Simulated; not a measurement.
# Mg interstitial in BP: how the atoms around it move

A Mg interstitial in BP, a crystal with space group F4̄3m: neutral, in a supercell of 55 atoms whose total spin moment was set to 2 μB. The atoms were relaxed with r²SCAN.

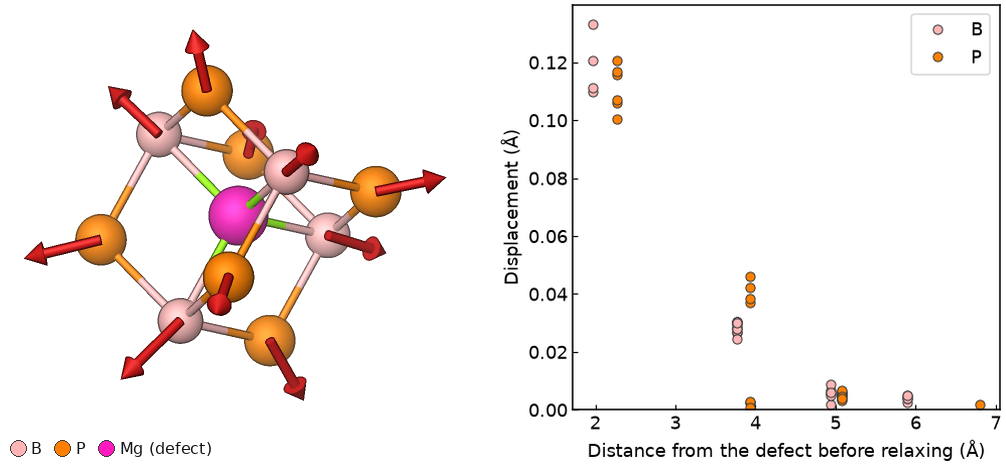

Left: the surroundings of the defect before relaxing, with arrows 11 times as long as the displacements. Right: how far each other atom moves.

The nearest neighbours of the Mg atom are four B. Their distance from it grows from 1.96 to 2.08 Å on average. The largest displacement of another atom is 0.13 Å; beyond 4.8 Å, half the shortest distance between a defect and its periodic image, no atom moves by more than 0.01 Å.

Run time: 11 min on 4 threads of Arm Neoverse V1, shared host (relaxation of atoms, r2SCAN, spin-polarised, MgB27P27, 55 atoms, k-mesh 2×2×2, cutoff 500 eV).
